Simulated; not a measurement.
# Monte Carlo for the magnet MnO

Manganosite (MnO), cubic, space group Fm3̄m (No. 225), a = 4.446 Å. Exchange couplings were calculated with the PBEsol+U functional (a plane-wave cutoff of 420 eV and 10 × 10 × 5 k-points for the magnetic cell of 4 atoms), with U = 4 eV on Mn d, in the antiferromagnetic state. A classical Heisenberg model with these couplings (pairs out to 6.3 Å, 512 spins in a periodic cell) was then sampled by Monte Carlo. The order parameter is 1 when all spins follow the pattern of the state that the couplings come from.

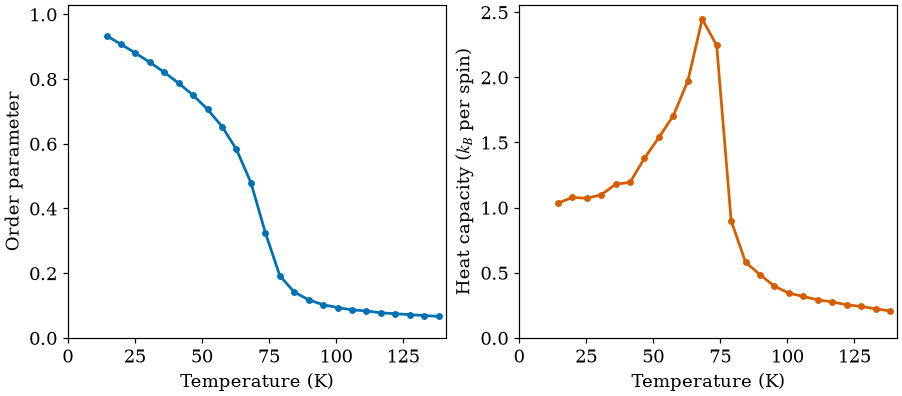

The heat capacity is highest at 68 K, and the order parameter falls through one half at 67 K. Mean-field theory with the same couplings gives 120 K, 76 % more: it leaves out fluctuations, and the small cell moves the peak down by a few per cent too. The measured Néel temperature is about 118 K (arXiv:1410.6377); the peak computed here lies 42 % below it.

The run (SCF, exchange couplings and bands, from a saved state, PBEsol+U, spin-polarised, MnO, 4 atoms, k-mesh 10×10×5, cutoff 420 eV) took 56 s on 4 threads of Intel Xeon 6975P-C (Granite Rapids), shared host. The earlier runs whose files it reads are not counted.
